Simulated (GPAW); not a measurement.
## Electronic structure of MnO$_{2}$ in real space

```
Mn O
1.0
     2.90416    0.00000    0.00000
     0.00000    3.84481    0.00000
     0.00000    0.00000    6.16426
Mn O
2 4
Cartesian
  1.4521 1.9224 2.1162
  0.0000 0.0000 4.0481
  1.4521 0.0000 5.1630
  0.0000 1.9224 1.0013
  1.4521 0.0000 2.6001
  0.0000 1.9224 3.5642
```

Space group Pmmn; a structure from a database of computed crystals, not necessarily the ambient phase; not relaxed (largest force 1.0 eV/Å); computed pressure about −11 GPa in this cell; spin-polarised.

These are results of Kohn-Sham DFT of a periodic cell, PBEsol, PAW data sets made by gpaw-setup for the functional (GPAW 26.7.0), not measurements.

In a PAW calculation such maps are meaningful between the atoms, not at the nuclei.

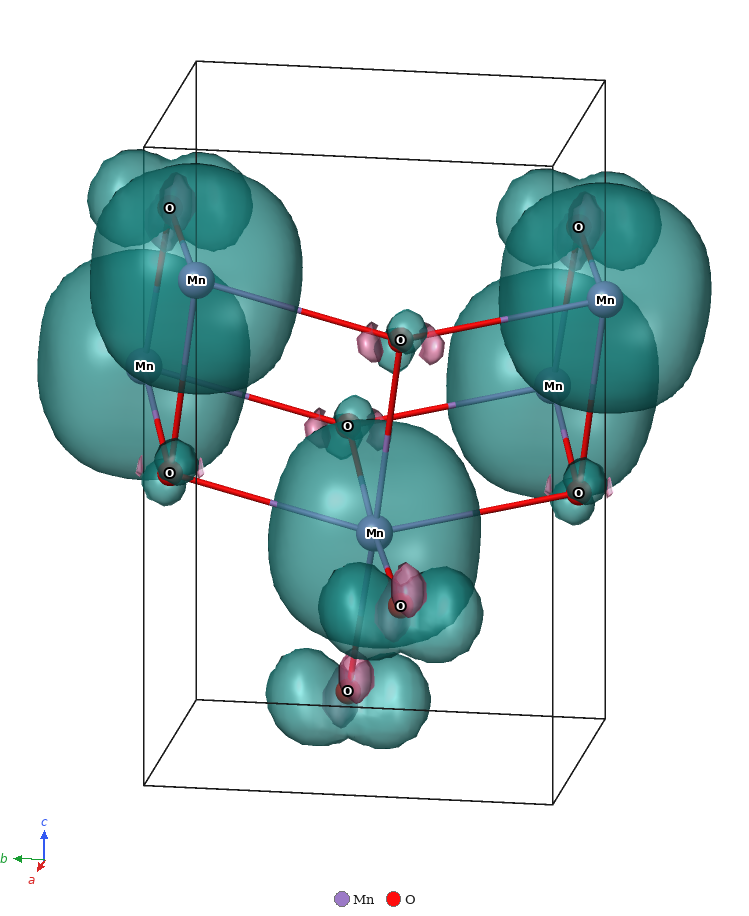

Figure 1. Isosurfaces of the spin density (up minus down) at +0.08 (teal) and −0.08 e/Å³ (pink), seen at an oblique angle. Sticks mark near contacts.

Which atoms carry the moments, and with what signs?

The spin density sits on Mn: +2.8 μB (×2) in one cell of 6 atoms, with smaller moments on other sites: O (up to +0.09 μB): parallel moments (a ferromagnetic arrangement) in this solution. The cell of the calculation (6 atoms) carries 6.0 μB of net spin moment.

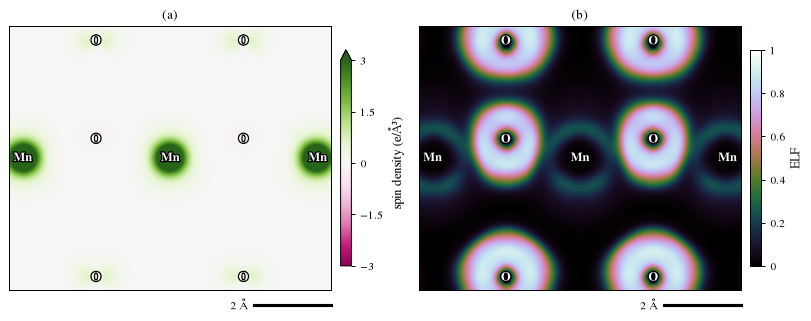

Figure 2. (a) spin density; (b) electron localisation function on the (100) plane of the conventional cell.

Describe what can be read from this map.

Atoms in the plane: Mn and O. Mn–O (1.98 Å): the ELF peaks at about 0.85 in the valence shell of O, 0.6 Å from its nucleus, and is about 0.35 at the midpoint.

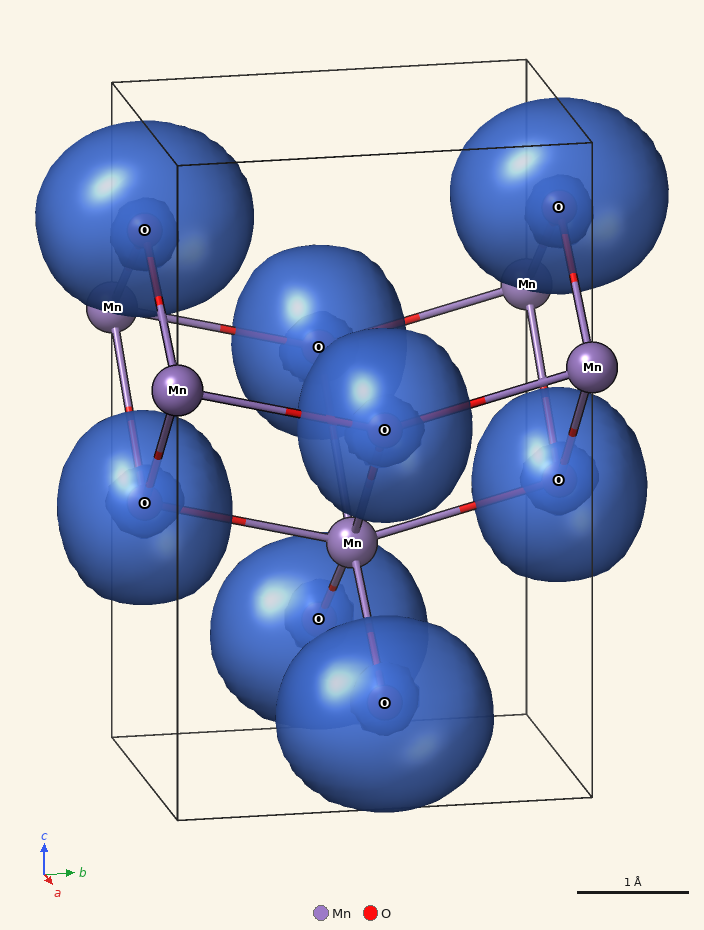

Figure 3. Isosurface of the electron localisation function at 0.65 (blue), seen slightly off an axis. Only the valence region is drawn (cores and ρ < 0.01 e/Å³ removed). Sticks mark near contacts.

Where are the electrons localised?

The surface consists of four regions wrapped around O (the valence shell of each), counted in one cell of 6 atoms. Regions shared between cells count once. Profiles from the grid: Mn–O (1.83 Å): the ELF peaks at about 0.80 in the valence shell of O, 0.6 Å from its nucleus, and is about 0.45 at the midpoint. Mn–O (1.98 Å): the ELF peaks at about 0.85 in the valence shell of O, 0.6 Å from its nucleus, and is about 0.35 at the midpoint.

Run time: the PBEsol single point behind this (6 atoms in its input) took 7.8 min of wall time on one thread of Arm Neoverse V2. The host was shared, so the time is rough.
